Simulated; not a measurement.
# Magnetic order in a calculation of VO

VO in the trigonal space group R3̄m. Collinear spins, LDA+U. Red arrows stand for moments up, blue ones for moments down; the arrows' direction in space is only a way to draw them. Other atoms are drawn small. Thin lines mark a cell that repeats in the calculation.

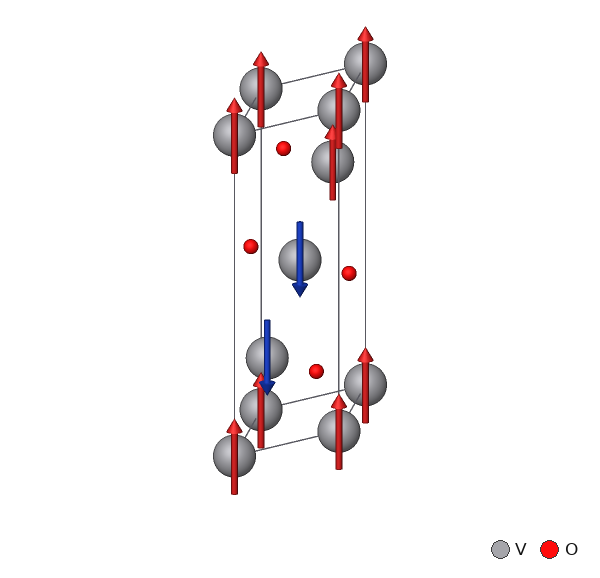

The V atoms carry 2.24 μB each, as the program attributes them to the atoms. Counted once each, as many moments point up as down, so the order is antiferromagnetic; the picture shows some atoms more than once. Seen from any one V atom, of the 6 V at 3.02 Å, 3 are parallel and 3 antiparallel; all six V at 3.20 Å are parallel; of the 6 V at 4.40 Å, 3 are parallel and 3 antiparallel. Whether this order is the lowest in energy takes runs of other orders to tell.

Cost of the run (SCF, LDA+U, spin-polarised, VO, 8 atoms, k-mesh 6×12×12, cutoff 420 eV): 20 s of wall time on 2 threads of Arm Neoverse V2, shared host.
